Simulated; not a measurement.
# Run report: Al₁₂N, geometry relaxation (part 1 of 2)

System: Al₁₂N (slab, 13 atoms in the cell).
Method: DFT LDA, scalar-relativistic, plane waves, PAW, no spin polarisation.

The structure derives from an entry of the Crystallography Open Database. The input holds or restrains some coordinates. Forces given for the steps count only the free coordinates. Figures and captions count atoms from 1; the log counts them from 0 in places.

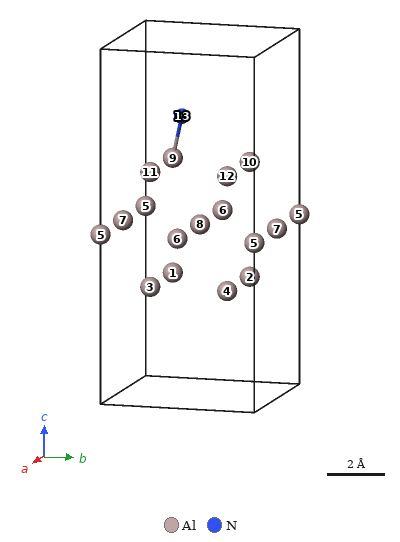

Fig. 1: The starting structure (ball-and-stick view of the cell of the calculation, with the vacuum cut short, seen slightly off an axis; atoms are numbered from 1 in the order of the input). An atom can appear more than once, as a periodic image.

**Input file**
```yaml
crystal:
  lattice:
    - [5.6336864727, 0.0, 0.0]
    - [0.0, 5.6336864727, 0.0]
    - [0.0, 0.0, 19.6042970528]
  atoms:
    - { symbol: Al, position: [0.25, 0.25, 0.2040369001] }
    - { symbol: Al, position: [0.25, 0.75, 0.2040369001] }
    - { symbol: Al, position: [0.75, 0.25, 0.2040369001] }
    - { symbol: Al, position: [0.75, 0.75, 0.2040369001] }
    - { symbol: Al, position: [0.0, 0.0, 0.3086956402] }
    - { symbol: Al, position: [0.0, 0.5, 0.3086956402] }
    - { symbol: Al, position: [0.5, 0.0, 0.3086956402] }
    - { symbol: Al, position: [0.5, 0.5, 0.3086956402] }
    - { symbol: Al, position: [0.25, 0.25, 0.4133939121] }
    - { symbol: Al, position: [0.25, 0.75, 0.4133939121] }
    - { symbol: Al, position: [0.75, 0.25, 0.4133939121] }
    - { symbol: Al, position: [0.75, 0.75, 0.4133939121] }
    - { symbol: "N", position: [0.3333333333, 0.3333333333, 0.4949417993] }
basis:
  ecutwfc: 420
kpoints:
  mp_grid: { grid: [5, 5, 1] }
hamiltonian:
  xc: lda
scf:
  occupations: { method: gaussian, width: 0.1 }
output:
  forces: true
  eigenvalues: true
  write_density: true
  write_potential: true
  elf: true
  volumetric_format: npy
relax:
  adjacent_minimum: "off"
  f_tol: 0.025
  max_steps: 16
  constraints:
    - { sites: [0, 1, 2, 3, 4, 5, 6, 7, 8, 9, 10, 11] }
    - { sites: [12], fix: xy }
efield:
  axis: 3
  dipole_correction: true
  ramp_width: 0.04
```

Machine: 4 threads of Arm Neoverse N1, 98 GiB of memory available, shared host.

Launched with:
```bash
dft run input.yaml --threads 4 --pin off --max-ram 12288MiB --backend cpu --events-out ev --progress --plain --runs-dir out
```

**What the program printed**
```
Engine: dft, aarch64-unknown-linux-gnu
Pseudopotentials: kind: paw
Pseudopotential: Al, paw, valence charge 3, recommended cutoff 420 eV (normal), Al.paw
Pseudopotential: N, paw, valence charge 5, recommended cutoff 420 eV (normal), N.paw
Functional definition: SPW92
  exchange = slater_x
  correlation = pw_c
Crystal: 13 atoms, lattice volume = 622.209 Å³
Basis set: ecut = 420 eV, 12149 PW (Γ)
Bands: 34, of which v1, the nominal top of the filled ones, is band 21 counted from 1 (20 counted from 0)
Symmetry: 2 space group operations
Space group: Cm (ITA 8), of the structure as read, at distance tolerance 8.5e-5 Å
k-points: 9 of 25 (time reversal used)
Non-local potential: Al, projectors of the file, l = 0: 2, l = 1: 2, l = 2: 1
Non-local potential: N, projectors of the file, l = 0: 2, l = 1: 2, l = 2: 1
PAW form: soft (Blöchl's): semilocal exchange-correlation on the pseudo side does not see the compensation charge
PAW frozen core: Al, regenerated for the run's functional, and the local potential with it (the file was generated under x = pbe(κ = 0.804, μ = 0.2195149727645171), c = pbe(β = 0.06672455060314922))
PAW frozen core: N, regenerated for the run's functional, and the local potential with it (the file was generated under x = pbe(κ = 0.804, μ = 0.2195149727645171), c = pbe(β = 0.06672455060314922))
PAW one-centre angular grid: Al, 110 points (default); XC on 64 Gauss nodes
PAW one-centre angular grid: N, 110 points (default); XC on 64 Gauss nodes
Initial density: superposition of atomic densities (neutral atoms: chi_scale 0, normalization atom), corrected by the library's trained network
Initial wavefunctions: pseudopotential atomic-orbital guess
Functional: x = slater, c = lda
SCF iter   1: F=—  HF=-6521.478748 eV  |F-HF|=—  |Δ(HF+E_count)|=         —  Δρ=8.48e-3  dr2=1.76e0  ethr=1.77e-3  p=-0.349 e·Å  D=-1.02e-1 V/Å  ΔV_dip=1.99 eV  dr2_dipole=4.45e-1  V_vac-E_F(+/−)=6.23/4.24 eV  ⟨swp⟩=11.1  Hψ=2009  notcnv=0
efield: sawtooth ramp at fractional position 0.8295 (placed from the atoms, in the widest stretch of the axis that holds none; the zero of the levels goes with the place), width 0.0400; the density the first Hamiltonian is built on has a dipole p = -0.349 e·Å; the dipole correction subtracts the counter field D = -1.02e-1 V/Å, which shifts the + side's vacuum level by +1.99 eV against the − side's; the planar-averaged density in the ramp window peaks in size at 8.4e-5 e/Å³
preconditioner: auto → LDOS  [insulator: Δε(μ)=0.149 eV  Ē_g=6.273 eV  σ=0.100 eV  W_gap=0.57  n_scr=66 (ndim 8)  ℏωp=9.5 eV  f_vac=0.525  D(μ)=5.37/eV (n_scr^D=18)  ε∞_Penn≈3.3  β→1.0]
SCF iter   2: F=—  HF=-6521.380473 eV  |F-HF|=—  |Δ(HF+E_count)|=   9.83e-2  Δρ=2.33e-3  dr2=1.88e-2  ethr=1.77e-3  p=-0.325 e·Å  D=-9.46e-2 V/Å  ΔV_dip=1.85 eV  dr2_dipole=7.55e-4  V_vac-E_F(+/−)=6.34/4.49 eV  ⟨swp⟩=1.0  Hψ=378  notcnv=0  defer=7
SCF iter   3: F=—  HF=-6521.386898 eV  |F-HF|=—  |Δ(HF+E_count)|=   6.42e-3  Δρ=8.39e-4  dr2=1.01e-2  ethr=4.59e-5  p=-0.337 e·Å  D=-9.81e-2 V/Å  ΔV_dip=1.92 eV  dr2_dipole=1.64e-3  V_vac-E_F(+/−)=6.39/4.46 eV  ⟨swp⟩=2.0  Hψ=440  notcnv=0  defer=36
SCF iter   4: F=—  HF=-6521.386613 eV  |F-HF|=—  |Δ(HF+E_count)|=   2.85e-4  Δρ=1.23e-4  dr2=1.66e-4  ethr=2.46e-5  p=-0.337 e·Å  D=-9.80e-2 V/Å  ΔV_dip=1.92 eV  dr2_dipole=3.87e-6  V_vac-E_F(+/−)=6.39/4.47 eV  ⟨swp⟩=1.7  Hψ=314  notcnv=0  defer=36
iter 5 did not close the SCF: its close was put off for the readings that it lacked (scf_convergence_deferred on its scf_iter line)
SCF iter   5: F=-6521.386678 eV  HF=-6521.386679 eV  |F-HF|=6.33e-7  |Δ(HF+E_count)|=   6.60e-5  Δρ=2.51e-5  dr2=7.97e-6  ethr=4.04e-7  p=-0.338 e·Å  D=-9.83e-2 V/Å  ΔV_dip=1.93 eV  dr2_dipole=3.72e-7  V_vac-E_F(+/−)=6.40/4.47 eV  ⟨swp⟩=2.3  Hψ=460  notcnv=0  defer=36
SCF iter   6: F=-6521.386684 eV  HF=-6521.386684 eV  |F-HF|=1.74e-7  |Δ(HF+E_count)|=   4.60e-6  Δρ=6.03e-6  dr2=2.76e-7  ethr=1.94e-8  p=-0.338 e·Å  D=-9.84e-2 V/Å  ΔV_dip=1.93 eV  dr2_dipole=3.11e-8  V_vac-E_F(+/−)=6.40/4.47 eV  ⟨swp⟩=22.4  Hψ=3399  notcnv=0
SCF 1 converged in 6 iterations: F = -6521.386684 eV  dr2 = 2.76e-7
  greatest PAW one-centre occupation: 0.829 electrons in one spin orbital (limit 2), on the N atom at site 12 (counted from 0), in its partial waves of l = 0
relax step   1: F+E_penalty+E_count = -6521.38668376 eV  Δ(F+E_penalty+E_count) = +0.000e0 eV  max|allowed force component| = 3.328e-1 eV/Å  Δτ_max = 0.0000 Å  (6 SCF iters, dr2 threshold 1.56e-5 eV, accepted)
Initial density: handed on by an earlier stage of this run
Initial wavefunctions: those handed on with the density
iter 1 solved again at ethr=1.43e-5 eV; its pass at ethr=3.10e-3 eV (dr2=5.84e-3 eV) is discarded
SCF iter   1: F=—  HF=-6521.388844 eV  |F-HF|=—  |Δ(HF+E_count)|=         —  Δρ=6.17e-4  dr2=5.74e-3  ethr=1.43e-5  p=-0.338 e·Å  D=-9.84e-2 V/Å  ΔV_dip=1.93 eV  dr2_dipole=1.00e-3  V_vac-E_F(+/−)=6.41/4.48 eV  ⟨swp⟩=1.0  Hψ=828  notcnv=0
efield: sawtooth ramp at fractional position 0.8295 (handed on by an earlier solve), width 0.0400; the density the first Hamiltonian is built on has a dipole p = -0.338 e·Å; the dipole correction subtracts the counter field D = -9.84e-2 V/Å, which shifts the + side's vacuum level by +1.93 eV against the − side's; the planar-averaged density in the ramp window peaks in size at 1.3e-6 e/Å³
preconditioner: auto → LDOS  [metal: Δε(μ)=0.046 eV  Ē_g=6.294 eV  σ=0.100 eV  W_gap=0.25  n_scr=66 (ndim 8)  ℏωp=9.5 eV  f_vac=0.522  D(μ)=6.24/eV (n_scr^D=28)  β→1.0]
SCF iter   2: F=—  HF=-6521.388296 eV  |F-HF|=—  |Δ(HF+E_count)|=   5.48e-4  Δρ=1.66e-4  dr2=9.42e-5  ethr=1.40e-5  p=-0.338 e·Å  D=-9.84e-2 V/Å  ΔV_dip=1.93 eV  dr2_dipole=2.00e-6  V_vac-E_F(+/−)=6.40/4.47 eV  ⟨swp⟩=1.3  Hψ=255  notcnv=0
SCF iter   3: F=—  HF=-6521.388449 eV  |F-HF|=—  |Δ(HF+E_count)|=   1.53e-4  Δρ=7.70e-5  dr2=7.15e-5  ethr=1.69e-8  p=-0.338 e·Å  D=-9.82e-2 V/Å  ΔV_dip=1.93 eV  dr2_dipole=1.06e-5  V_vac-E_F(+/−)=6.40/4.47 eV  ⟨swp⟩=20.3  Hψ=3684  notcnv=0
SCF iter   4: F=—  HF=-6521.388450 eV  |F-HF|=—  |Δ(HF+E_count)|=   1.14e-6  Δρ=2.92e-5  dr2=1.02e-5  ethr=1.74e-7  p=-0.338 e·Å  D=-9.82e-2 V/Å  ΔV_dip=1.93 eV  dr2_dipole=1.21e-6  V_vac-E_F(+/−)=6.40/4.47 eV  ⟨swp⟩=1.0  Hψ=252  notcnv=0
SCF iter   5: F=-6521.388450 eV  HF=-6521.388450 eV  |F-HF|=3.12e-9  |Δ(HF+E_count)|=   3.24e-8  Δρ=2.13e-6  dr2=7.39e-8  ethr=1.69e-8  p=-0.338 e·Å  D=-9.82e-2 V/Å  ΔV_dip=1.92 eV  dr2_dipole=5.18e-9  V_vac-E_F(+/−)=6.40/4.47 eV  ⟨swp⟩=15.2  Hψ=2645  notcnv=0
SCF 2 converged in 5 iterations: F = -6521.388450 eV  dr2 = 7.39e-8
relax step   2: F+E_penalty+E_count = -6521.38845004 eV  Δ(F+E_penalty+E_count) = -1.766e-3 eV  max|allowed force component| = 1.733e-1 eV/Å  Δτ_max = 0.0070 Å  (5 SCF iters, dr2 threshold 6.92e-6 eV, accepted)
SCF iter   1: F=—  HF=-6521.389550 eV  |F-HF|=—  |Δ(HF+E_count)|=         —  Δρ=6.75e-4  dr2=6.79e-3  ethr=1.62e-4  p=-0.338 e·Å  D=-9.82e-2 V/Å  ΔV_dip=1.92 eV  dr2_dipole=1.14e-3  V_vac-E_F(+/−)=6.40/4.48 eV  ⟨swp⟩=1.0  Hψ=450  notcnv=0
efield: sawtooth ramp at fractional position 0.8295 (handed on by an earlier solve), width 0.0400; the density the first Hamiltonian is built on has a dipole p = -0.338 e·Å; the dipole correction subtracts the counter field D = -9.82e-2 V/Å, which shifts the + side's vacuum level by +1.92 eV against the − side's; the planar-averaged density in the ramp window peaks in size at 1.4e-6 e/Å³
preconditioner: auto → LDOS  [metal: Δε(μ)=0.046 eV  Ē_g=6.297 eV  σ=0.100 eV  W_gap=0.25  n_scr=66 (ndim 8)  ℏωp=9.5 eV  f_vac=0.523  D(μ)=6.27/eV (n_scr^D=28)  β→1.0]
SCF iter   2: F=—  HF=-6521.388945 eV  |F-HF|=—  |Δ(HF+E_count)|=   6.04e-4  Δρ=1.81e-4  dr2=1.15e-4  ethr=1.66e-5  p=-0.337 e·Å  D=-9.81e-2 V/Å  ΔV_dip=1.92 eV  dr2_dipole=1.09e-6  V_vac-E_F(+/−)=6.40/4.47 eV  ⟨swp⟩=1.0  Hψ=378  notcnv=0
SCF iter   3: F=—  HF=-6521.389085 eV  |F-HF|=—  |Δ(HF+E_count)|=   1.39e-4  Δρ=8.42e-5  dr2=8.38e-5  ethr=2.81e-7  p=-0.337 e·Å  D=-9.80e-2 V/Å  ΔV_dip=1.92 eV  dr2_dipole=1.08e-5  V_vac-E_F(+/−)=6.40/4.48 eV  ⟨swp⟩=2.9  Hψ=588  notcnv=0
SCF iter   4: F=—  HF=-6521.389086 eV  |F-HF|=—  |Δ(HF+E_count)|=   1.23e-6  Δρ=3.74e-5  dr2=1.63e-5  ethr=2.04e-7  p=-0.337 e·Å  D=-9.80e-2 V/Å  ΔV_dip=1.92 eV  dr2_dipole=1.66e-6  V_vac-E_F(+/−)=6.40/4.47 eV  ⟨swp⟩=1.0  Hψ=251  notcnv=0
SCF iter   5: F=-6521.389085 eV  HF=-6521.389086 eV  |F-HF|=2.10e-7  |Δ(HF+E_count)|=   6.24e-7  Δρ=3.95e-6  dr2=2.61e-7  ethr=4.58e-9  p=-0.337 e·Å  D=-9.79e-2 V/Å  ΔV_dip=1.92 eV  dr2_dipole=2.71e-8  V_vac-E_F(+/−)=6.39/4.47 eV  ⟨swp⟩=17.7  Hψ=2936  notcnv=0
SCF 3 converged in 5 iterations: F = -6521.389085 eV  dr2 = 2.61e-7
relax step   3: F+E_penalty+E_count = -6521.38908529 eV  Δ(F+E_penalty+E_count) = -6.353e-4 eV  max|allowed force component| = 3.558e-3 eV/Å  Δτ_max = 0.0075 Å  (5 SCF iters, dr2 threshold 1.88e-6 eV, accepted)
iter 1 solved again at ethr=6.40e-10 eV; its pass at ethr=3.10e-3 eV (dr2=2.62e-7 eV) is discarded
SCF iter   1: F=—  HF=-6521.389086 eV  |F-HF|=—  |Δ(HF+E_count)|=         —  Δρ=3.95e-6  dr2=2.61e-7  ethr=6.40e-10  p=-0.337 e·Å  D=-9.79e-2 V/Å  ΔV_dip=1.92 eV  dr2_dipole=2.71e-8  V_vac-E_F(+/−)=6.39/4.47 eV  ⟨swp⟩=1.0  Hψ=828  notcnv=0
efield: sawtooth ramp at fractional position 0.8295 (handed on by an earlier solve), width 0.0400; the density the first Hamiltonian is built on has a dipole p = -0.337 e·Å; the dipole correction subtracts the counter field D = -9.79e-2 V/Å, which shifts the + side's vacuum level by +1.92 eV against the − side's; the planar-averaged density in the ramp window peaks in size at 1.4e-6 e/Å³
preconditioner: auto → LDOS  [metal: Δε(μ)=0.053 eV  Ē_g=6.294 eV  σ=0.100 eV  W_gap=0.28  n_scr=66 (ndim 8)  ℏωp=9.5 eV  f_vac=0.523  D(μ)=6.24/eV (n_scr^D=28)  β→1.0]
SCF iter   2: F=-6521.389086 eV  HF=-6521.389085 eV  |F-HF|=3.01e-8  |Δ(HF+E_count)|=   1.53e-8  Δρ=1.25e-6  dr2=6.94e-9  ethr=2.44e-10  p=-0.337 e·Å  D=-9.79e-2 V/Å  ΔV_dip=1.92 eV  dr2_dipole=3.92e-10  V_vac-E_F(+/−)=6.39/4.47 eV  ⟨swp⟩=9.3  Hψ=2094  notcnv=0
SCF 4 converged in 2 iterations: F = -6521.389086 eV  dr2 = 6.94e-9
relax step   4: F+E_penalty+E_count = -6521.38908552 eV  Δ(F+E_penalty+E_count) = -2.251e-7 eV  max|allowed force component| = 4.271e-3 eV/Å  Δτ_max = 0.0000 Å  (2 SCF iters, accepted)
```

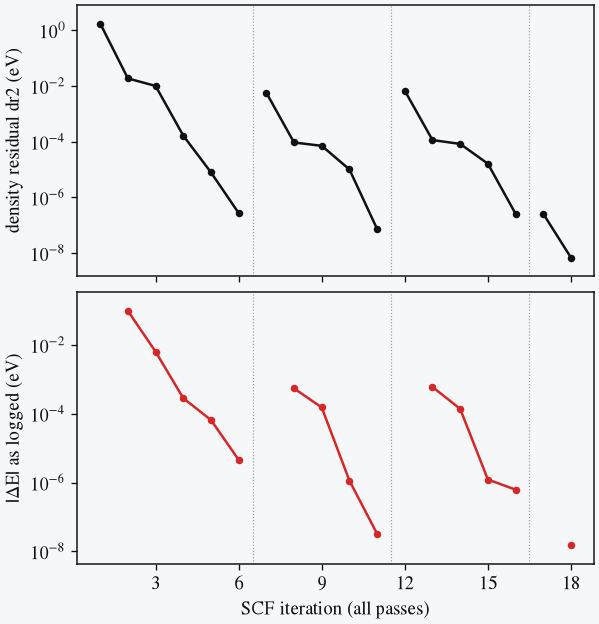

Fig. 2: Convergence of the self-consistent field: density residual dr2 and size of the energy change against the SCF iteration. The dotted lines part the SCF passes of the relaxation: geometry steps, rejected trials and re-solves on a re-selected basis. The passes take 6, 5, 5 and 2 iterations.

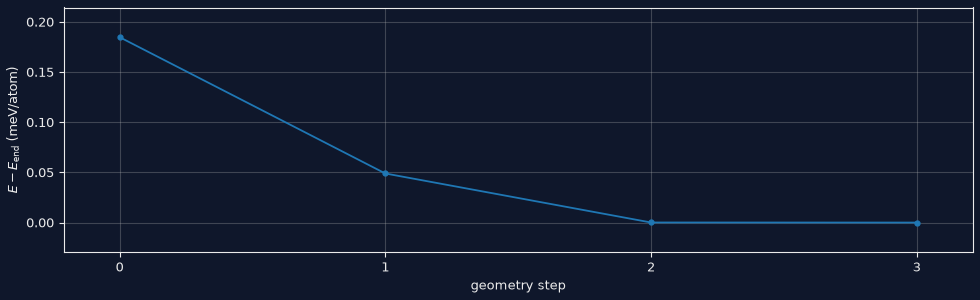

Fig. 3: Progress of the restrained relaxation, step by step (the first geometry is step 0 here and step 1 in the log). After 3 geometry steps the energy has fallen by 0.2 meV per atom. Largest force component: 0.33 eV/Å at the start, 0.0043 eV/Å at the end. The largest move is that of N13, 0.014 Å. Al stays in place. The cell doesn't change. Among the contacts that change: Al9–N13 1.731 → 1.718 Å. (Atoms are counted from 1 in the order of the input.)

Run time: the LDA relaxation behind this (13 atoms in its input) took 33 s (wall time) on 4 threads of Arm Neoverse N1. The machine was shared, and the program was a development build.
